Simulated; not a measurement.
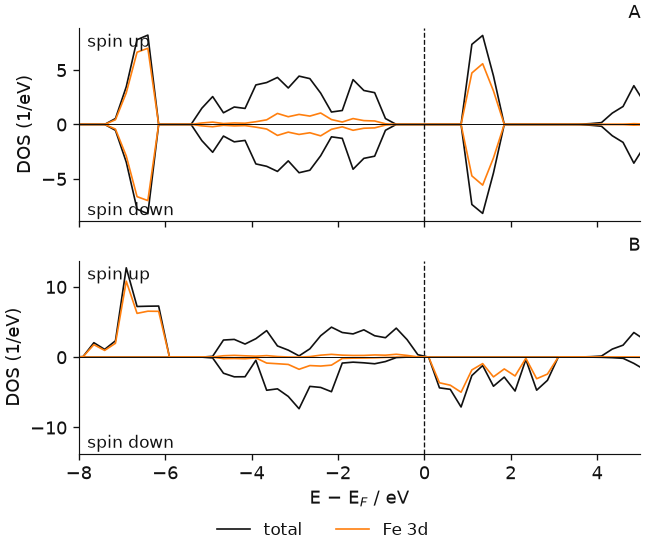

Spin-resolved densities of states of KFeS2, space group C2/c (No. 15), 8 atoms in the cell, a database entry, rescaled, in two magnetic states on the same cell (spin down negative; each from its own Fermi level). Method: DFT with r2SCAN, PAW plane waves, Ueff = 2.33 eV on Fe d, spin-polarised, 3×3×4 k mesh, 500 eV cutoff, Fermi-Dirac smearing of 0.1 eV.

Which panel is which state: ferromagnetic and antiferromagnetic?

A is antiferromagnetic (net moment 0.0 μB, local moments 7.9 μB in all, gap 1.68 eV); B is ferromagnetic (net moment 9.9 μB, local moments 10.0 μB in all, gap 0.31 eV). Unequal spin channels mark a net moment; equal ones mean that moments cancel or are absent.

Which of these states is lowest in energy?

The antiferromagnetic one; the ferromagnetic state lies 153 meV an atom higher. Other orders weren't compared here.

Timing: of two timed runs behind this (inputs of 8 atoms), the shorter needed 2.6 min of wall time and the longer 5.6 min, on one thread (processor not recorded). The program was a development build.
